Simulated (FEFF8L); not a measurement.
# CeCo₂Ge₂: extended fine structure at the Ge K edge

CeCo₂Ge₂, tetragonal, space group I4/mmm (No. 139); a = 4.144 Å and c = 9.625 Å. The EXAFS of the Ge atoms was computed with FEFF from the structure: scattering paths within 5 Å, amplitude factor 1. Left: the oscillations, weighted by k². Right: the size of their Fourier transform over k from 3 to 14.5 1/Å. Ticks at the foot mark the neighbours' distances.

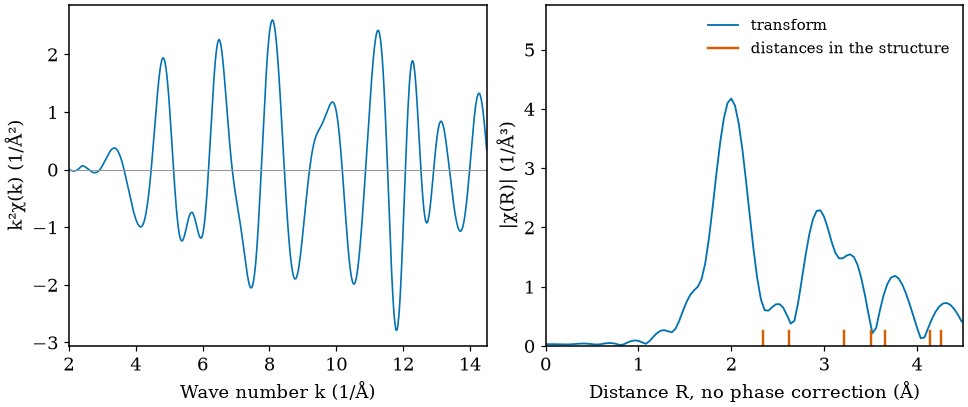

The nearest neighbours are four Co at 2.34 Å, one Ge at 2.63 Å, four Ce at 3.21 Å and one Ce at 3.50 Å. The transform's peaks needn't stand at these distances: no phase correction is made, shells interfere, scattering over several neighbours adds peaks of its own, and a heavy neighbour alone can give two peaks. The curves are for 20 K; the thermal damping follows a Debye model with 290 K, an assumed value. One Debye temperature serves for all pairs, so stiff bonds are damped too much and soft ones too little. The cell comes from a calculation, not from diffraction.

Run time: 1.5 s on 1 thread of Arm Neoverse N1, shared host (FEFF8L, EXAFS paths, CeCo2Ge2, core hole full).
